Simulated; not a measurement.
# LiSe+ (triplet): correlated methods under varied settings at distance Se1–Li2 = 8.670 Å

What do other methods and options give for LiSe+ (triplet) at this geometry, and how long do they take?

Computed with an electronic-structure code, Gaussian basis. Level: the settings change from run to run.

73 further runs of the same task are left out: 55 for a known fault of the program, 12 that didn't finish, 6 set aside as unsound or not needed.

## 1. The geometry

The geometry derives from a PBE0/def2-TZVP stationary point (not a proven minimum). One bond is set to the value named and the two fragments are kept rigid. No spin-orbit coupling is included. The filled d shell of Se may be among the frozen orbitals whatever the setting's name suggests; the logs give the count.

2 atoms, charge 1, spin multiplicity 3.

Atoms are counted from 1 here; the program's logs count them from 0.

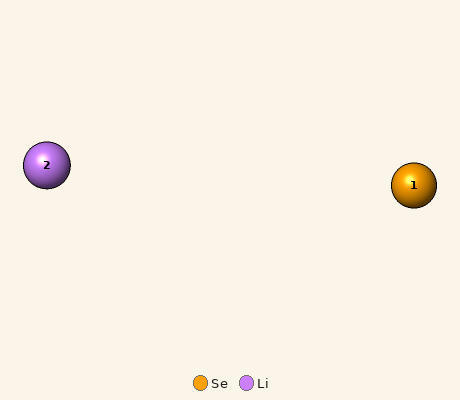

The structure; selenium orange, lithium purple; atoms are numbered from 1 in the order of the file.

## 2. CCSDT(Q) on UHF/STO-3G

in.yaml reads:

```yaml
crystal:
  periodic: [false, false, false]
  atoms:
    - {symbol: Se, position_ang: [0.000000, 0.000000, 0.000000]}
    - {symbol: Li, position_ang: [0.000000, 0.000000, 8.670000]}
basis:
  gaussian: {orbitals: STO-3G}
total_charge: 1
magnetization: {spin_polarized: true, initial_magnetization: 2}
correlation: {method: ccsdt_q, electrons: outside_noble_gas}
scf: {lower_state_search: full}
```

Started as:

```bash
$ dft run in.yaml --threads 1 --pin off --events-out ev --progress --plain --max-ram 2393MiB
```

Standard output:

```text
Functional definition: HF
  name "HF"
  cite "Fock, Z. Phys. 61, 126 (1930) doi:10.1007/BF01340294"
  parent pbe
  exchange = exact_x
  correlation = 0
245 factors; integrals over basis functions are off by at most 9.2e-8 eV
mean field evaluation 1: about -64781.1436 eV, gradient 1.2e0 eV
mean field evaluation 2: about -64781.1436 eV, gradient 1.2e0 eV
mean field evaluation 4: about -64781.1464 eV, gradient 1.9e-5 eV
mean field evaluation 8: about -64781.1436 eV, gradient 1.2e0 eV
mean field evaluation 16: about -64781.1316 eV, gradient 9.1e-3 eV
mean field evaluation 32: about -64781.1464 eV, gradient 6.0e-3 eV
mean field evaluation 64: about -64781.1302 eV, gradient 1.5e-6 eV
mean field evaluation 96: about -64778.2482 eV, gradient 5.0e-2 eV
mean field evaluation 128: about -64779.8590 eV, gradient 2.8e-2 eV
mean field evaluation 160: about -64781.1302 eV, gradient 7.7e-5 eV
mean field evaluation 192: about -64778.2448 eV, gradient 1.9e-1 eV
mean field -64781.14636533 eV, -2380.6632186878 hartree, gradient 3.0e-6 eV, S^2 2.000000; 14 other end points of the search recorded, 0 dependent functions left out
determinant -64781.14636533 eV, -2380.6632186878 hartree, with singles and doubles -64781.14636540 eV, -2380.6632186902 hartree
determinant -64781.13023564 eV, -2380.6626259325 hartree, with singles and doubles -64781.13023567 eV, -2380.6626259335 hartree
determinant -64779.85886802 eV, -2380.6159040342 hartree, with singles and doubles -64779.85890852 eV, -2380.6159055226 hartree
determinant -64778.24839963 eV, -2380.5567204127 hartree, with no singles and doubles
determinant -64781.14636533 eV, -2380.6632186878 hartree, with singles and doubles -64781.14636542 eV, -2380.6632186911 hartree
determinant -64781.13023564 eV, -2380.6626259325 hartree, with singles and doubles -64781.13023568 eV, -2380.6626259339 hartree
determinant -64779.85886802 eV, -2380.6159040342 hartree, with singles and doubles -64779.85896115 eV, -2380.6159074567 hartree
determinant -64781.14636533 eV, -2380.6632186878 hartree, with singles and doubles -64781.14636542 eV, -2380.6632186911 hartree
determinant -64781.13023564 eV, -2380.6626259325 hartree, with singles and doubles -64781.13023568 eV, -2380.6626259339 hartree
15 core orbitals not correlated: weight in the atoms' cores, before any rotation towards them, 1.000 or more for the frozen orbitals, at most 0.000 for the correlated occupied ones
reference -64781.14636533 eV, -2380.6632186878 hartree; 4, 2 occupied and 4, 6 virtual orbitals, 245 factors
second order -0.00000002 eV of doubles, -0.00000000 eV of singles
cycle   1  -0.00000003 eV  change   -1.2e-8 eV  update   2.3e-5
cycle   2  -0.00000006 eV  change   -3.1e-8 eV  update   2.0e-5
cycle   3  -0.00000007 eV  change   -1.3e-8 eV  update   1.7e-5
cycle   4  -0.00000008 eV  change   -1.2e-8 eV  update   1.0e-5
cycle   5  -0.00000009 eV  change   -3.9e-9 eV  update   9.1e-6
cycle   6  -0.00000009 eV  change   -5.3e-9 eV  update   5.3e-6
cycle   7  -0.00000010 eV  change   -3.6e-9 eV  update   4.2e-6
cycle   8  -0.00000010 eV  change   -1.8e-9 eV  update   1.9e-6
cycle   9  -0.00000010 eV  change  -5.8e-11 eV  update   5.9e-7
perturbative correction -0.00000000 eV, -0.0000000000 hartree
Total energy: -64781.14636543 eV, -2380.6632186915 hartree
```

Run time: 1.8 s. Hardware: 1 thread of Arm Neoverse V1, shared host.

From the report: ⟨S²⟩ of the determinant 2.000 (pure triplet: 2.00); correlation 0.0000 eV; T1 0.000; largest double amplitude 0.00.

## 3. BCCD on ROHF/cc-pVDZ

in.yaml reads:

```yaml
crystal:
  periodic: [false, false, false]
  atoms:
    - {symbol: Se, position_ang: [0.000000, 0.000000, 0.000000]}
    - {symbol: Li, position_ang: [0.000000, 0.000000, 8.670000]}
basis:
  gaussian: {orbitals: cc-pVDZ}
total_charge: 1
magnetization: {spin_polarized: false, initial_magnetization: 2}
correlation: {method: bccd, electrons: all}
```

Launched as before.

Standard output:

```text
Functional definition: HF
  name "HF"
  cite "Fock, Z. Phys. 61, 126 (1930) doi:10.1007/BF01340294"
  parent pbe
  exchange = exact_x
  correlation = 0
456 factors; integrals over basis functions are off by at most 1.2e-4 eV
mean field evaluation 1: about -65498.2652 eV, gradient 1.1e1 eV
mean field evaluation 2: about -65498.2676 eV, gradient 1.1e1 eV
mean field evaluation 4: about -65498.6065 eV, gradient 3.1e-1 eV
mean field evaluation 8: about -65498.6067 eV, gradient 1.1e-3 eV
mean field evaluation 16: about -65498.6193 eV, gradient 1.9e-1 eV
mean field evaluation 32: about -65498.6306 eV, gradient 3.0e-1 eV
mean field evaluation 64: about -65498.6067 eV, gradient 3.2e-6 eV
mean field evaluation 96: about -65498.6062 eV, gradient 1.2e-1 eV
mean field -65498.63124983 eV, -2407.0303018643 hartree, gradient 2.0e-6 eV, S^2 2.000000; 7 other end points of the search recorded, 0 dependent functions left out
mean field evaluation 128: about -65498.7042 eV, gradient 2.5e0 eV
mean field evaluation 160: about -65498.7057 eV, gradient 5.0e-1 eV
determinant -65498.63124983 eV, -2407.0303018643 hartree, with singles and doubles -65501.65946370 eV, -2407.1415866714 hartree
determinant -65498.60673584 eV, -2407.0294009918 hartree, with singles and doubles -65501.63567865 eV, -2407.1407125872 hartree
determinant -65498.63124983 eV, -2407.0303018643 hartree, with singles and doubles -65501.65920817 eV, -2407.1415772809 hartree
determinant -65498.60673584 eV, -2407.0294009918 hartree, with singles and doubles -65501.63540561 eV, -2407.1407025532 hartree
reference -65498.63124983 eV, -2407.0303018643 hartree; 19, 17 occupied and 22, 24 virtual orbitals, 456 factors
second order -2.60429778 eV of doubles, -0.07007626 eV of singles
cycle   1  -3.02822877 eV  change   -2.7e-4 eV  update   7.3e-4
cycle   2  -3.02778120 eV  change    4.5e-4 eV  update   1.8e-4
cycle   3  -3.02776254 eV  change    1.9e-5 eV  update   5.1e-5
cycle   4  -3.02772642 eV  change    3.6e-5 eV  update   1.2e-5
Total energy: -65501.65897625 eV, -2407.1415687580 hartree
```

Wall time 6 s (1 thread of Arm Neoverse V1, shared host).

From the report: correlation -3.0277 eV; largest double amplitude 0.05.

## 4. CCSD(T) on ROHF/cc-pVDZ

in.yaml, as its differences from that of step 3:

```diff
@@ -9,2 +9,4 @@
 magnetization: {spin_polarized: false, initial_magnetization: 2}
-correlation: {method: bccd, electrons: all}
+correlation: {method: ccsd_t, electrons: all}
+scf: {lower_state_search: light}
+output: {forces: true}
```

The command is unchanged.

Standard output:

```text
Functional definition: HF
  name "HF"
  cite "Fock, Z. Phys. 61, 126 (1930) doi:10.1007/BF01340294"
  parent pbe
  exchange = exact_x
  correlation = 0
456 factors; integrals over basis functions are off by at most 1.2e-4 eV
mean field evaluation 1: about -65498.2652 eV, gradient 1.1e1 eV
mean field evaluation 2: about -65498.2676 eV, gradient 1.1e1 eV
mean field evaluation 4: about -65498.6065 eV, gradient 3.1e-1 eV
mean field evaluation 8: about -65498.6067 eV, gradient 1.1e-3 eV
mean field evaluation 16: about -65498.6193 eV, gradient 1.9e-1 eV
mean field evaluation 32: about -65498.6306 eV, gradient 3.0e-1 eV
mean field evaluation 64: about -65498.6067 eV, gradient 3.2e-6 eV
mean field evaluation 96: about -65498.6062 eV, gradient 1.2e-1 eV
mean field -65498.63124983 eV, -2407.0303018643 hartree, gradient 2.0e-6 eV, S^2 2.000000; 7 other end points of the search recorded, 0 dependent functions left out
mean field evaluation 128: about -65498.7042 eV, gradient 2.5e0 eV
mean field evaluation 160: about -65498.7057 eV, gradient 5.0e-1 eV
determinant -65498.63124983 eV, -2407.0303018643 hartree, with singles and doubles -65501.65946370 eV, -2407.1415866714 hartree
determinant -65498.60673584 eV, -2407.0294009918 hartree, with singles and doubles -65501.63567865 eV, -2407.1407125872 hartree
determinant -65498.63124983 eV, -2407.0303018643 hartree, with singles and doubles -65501.65920817 eV, -2407.1415772809 hartree
determinant -65498.60673584 eV, -2407.0294009918 hartree, with singles and doubles -65501.63540561 eV, -2407.1407025532 hartree
mean field evaluation 192: about -65498.6312 eV, gradient 1.7e-6 eV
reference -65498.63124983 eV, -2407.0303018643 hartree; 19, 17 occupied and 22, 24 virtual orbitals, 456 factors
second order -2.60429778 eV of doubles, -0.07007626 eV of singles
cycle   1  -3.02795825 eV  change    8.6e-8 eV  update   2.9e-6
cycle   2  -3.02795824 eV  change    1.6e-8 eV  update   2.3e-6
cycle   3  -3.02795822 eV  change    2.2e-8 eV  update   1.3e-6
cycle   4  -3.02795821 eV  change    3.0e-9 eV  update   6.8e-7
cycle   5  -3.02795821 eV  change    4.0e-9 eV  update   2.1e-7
cycle   6  -3.02795821 eV  change    4.5e-9 eV  update   1.2e-7
cycle   7  -3.02795822 eV  change   -1.1e-8 eV  update   4.8e-8
cycle   8  -3.02795822 eV  change   -7.9e-9 eV  update   1.8e-8
cycle   9  -3.02795821 eV  change    1.2e-8 eV  update   8.3e-9
perturbative correction -0.04791835 eV, -0.0017609667 hartree
the calculation of the forces begins
Total energy: -65501.70712639 eV, -2407.1433382429 hartree
Atom 0 at     0.000000     0.000000     0.000000 Å, force     0.000000    -0.000000     0.007849 eV/Å
Atom 1 at     0.000000     0.000000     8.670000 Å, force     0.000000     0.000000    -0.007849 eV/Å
Dipole moment:    -0.000000    -0.000000     7.943385 e Å
```

Wall time 25 s (1 thread of Arm Neoverse V1, shared host).

From the report: correlation -3.0759 eV; T1 0.005; largest double amplitude 0.05.

## 5. CCSD(T) on ROHF/cc-pVDZ

in.yaml, as its differences from that of step 4:

```diff
@@ -6,3 +6,3 @@
 basis:
-  gaussian: {orbitals: cc-pVDZ}
+  gaussian: {orbitals: cc-pVDZ, fitting: {mean_field: def2-universal-jkfit}}
 total_charge: 1
@@ -10,3 +10,2 @@
 correlation: {method: ccsd_t, electrons: all}
-scf: {lower_state_search: light}
 output: {forces: true}
```

The command is unchanged.

Standard output:

```text
Functional definition: HF
  name "HF"
  cite "Fock, Z. Phys. 61, 126 (1930) doi:10.1007/BF01340294"
  parent pbe
  exchange = exact_x
  correlation = 0
317 factors; integrals over basis functions are off by at most 2.2e-1 eV
mean field evaluation 1: about -65498.2660 eV, gradient 1.1e1 eV
mean field evaluation 2: about -65498.5880 eV, gradient 3.0e0 eV
mean field evaluation 4: about -65498.6061 eV, gradient 1.2e-1 eV
mean field evaluation 8: about -65498.6086 eV, gradient 1.8e-1 eV
mean field evaluation 16: about -65498.2877 eV, gradient 1.1e1 eV
mean field evaluation 32: about -65498.6310 eV, gradient 8.1e-3 eV
mean field evaluation 64: about -65498.6309 eV, gradient 1.5e-1 eV
mean field -65498.63105073 eV, -2407.0302945476 hartree, gradient 1.8e-6 eV, S^2 2.000000; 7 other end points of the search recorded, 0 dependent functions left out
mean field evaluation 96: about -65498.7087 eV, gradient 7.3e-2 eV
determinant -65498.63105073 eV, -2407.0302945476 hartree, with singles and doubles -65501.65913293 eV, -2407.1415745158 hartree
determinant -65498.60653404 eV, -2407.0293935757 hartree, with singles and doubles -65501.63534556 eV, -2407.1407003464 hartree
determinant -65498.63105073 eV, -2407.0302945476 hartree, with singles and doubles -65501.65887765 eV, -2407.1415651345 hartree
determinant -65498.60653404 eV, -2407.0293935757 hartree, with singles and doubles -65501.63507274 eV, -2407.1406903204 hartree
reference -65498.63105073 eV, -2407.0302945476 hartree; 19, 17 occupied and 22, 24 virtual orbitals, 317 factors
second order -2.60411353 eV of doubles, -0.07007428 eV of singles
cycle   1  -3.02782690 eV  change    1.9e-8 eV  update   2.8e-6
cycle   2  -3.02782689 eV  change    6.7e-9 eV  update   2.3e-6
cycle   3  -3.02782688 eV  change    7.6e-9 eV  update   1.3e-6
cycle   4  -3.02782687 eV  change    1.8e-8 eV  update   6.5e-7
cycle   5  -3.02782685 eV  change    1.2e-8 eV  update   2.1e-7
cycle   6  -3.02782685 eV  change    4.3e-9 eV  update   1.2e-7
cycle   7  -3.02782686 eV  change   -7.8e-9 eV  update   4.5e-8
cycle   8  -3.02782687 eV  change   -9.3e-9 eV  update   1.7e-8
cycle   9  -3.02782686 eV  change    3.8e-9 eV  update   7.6e-9
perturbative correction -0.04791545 eV, -0.0017608602 hartree
the calculation of the forces begins
Total energy: -65501.70679304 eV, -2407.1433259927 hartree
Atom 0 at     0.000000     0.000000     0.000000 Å, force    -0.000000     0.000000     0.007848 eV/Å
Atom 1 at     0.000000     0.000000     8.670000 Å, force     0.000000    -0.000000    -0.007848 eV/Å
Dipole moment:    -0.000000     0.000000     7.943378 e Å
```

Run time: 23 s. Hardware: 1 thread of Arm Neoverse V1, shared host.

From the report: correlation -3.0757 eV; T1 0.005; largest double amplitude 0.05.

## 6. The runs in one table

```
                  level         correlated  functions  energy (eV)   time
 CCSDT(Q) on UHF/STO-3G  outside noble gas         23  -64781.1464  1.8 s
   BCCD on ROHF/cc-pVDZ                all         41  -65501.6590    6 s
CCSD(T) on ROHF/cc-pVDZ                all         41  -65501.7071   25 s
CCSD(T) on ROHF/cc-pVDZ                all         41  -65501.7068   23 s
```

## 7. What came out

| quantity | value |
| --- | --- |
| runs | 4 |
| quickest | CCSDT(Q) on UHF/STO-3G, 1.8 s |
| slowest | CCSD(T) on ROHF/cc-pVDZ, 25 s |

Total energies in different bases, with other cores or another treatment of relativity can't be set against each other. CCSD(T) on ROHF/cc-pVDZ took 14 times as long as CCSDT(Q) on UHF/STO-3G; the jobs differ in more than the method.
